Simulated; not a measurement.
# S vacancy in SrAl₂S₄: how the atoms around it move

An S vacancy in SrAl₂S₄, a crystal with space group Cccm: charge state +1, in a supercell of 55 atoms whose total spin moment was set to 1 μB. The atoms were relaxed with PBEsol.

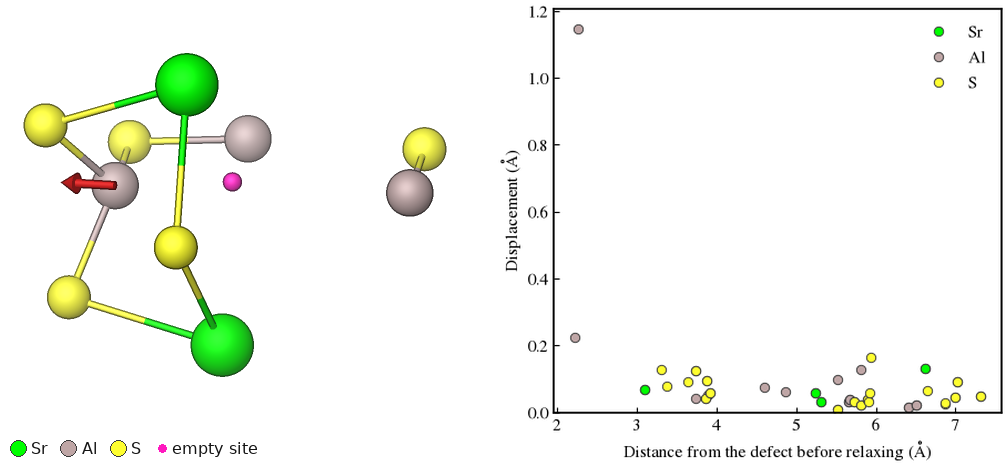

Left: the surroundings of the defect before relaxing, with arrows that show the displacements. Right: how far each atom moves.

The nearest neighbours of the empty site are two Al. Some of them move toward it and others away: Al from 2.21–2.27 Å to 2.00–3.39 Å. Two Sr and two S from farther out come as near as that, 3.15–3.34 Å away. The largest displacement is 1.15 Å; beyond 5.9 Å, half the shortest distance between a defect and its periodic image, no atom moves by more than 0.17 Å.

Measured cost: 56 s on 4 threads of AMD EPYC 9R45 (Zen 5), shared host (relaxation of atoms, PBEsol, spin-polarised, Sr8Al16S31, 55 atoms, charge +1, k-mesh 1×1×1, cutoff 420 eV).
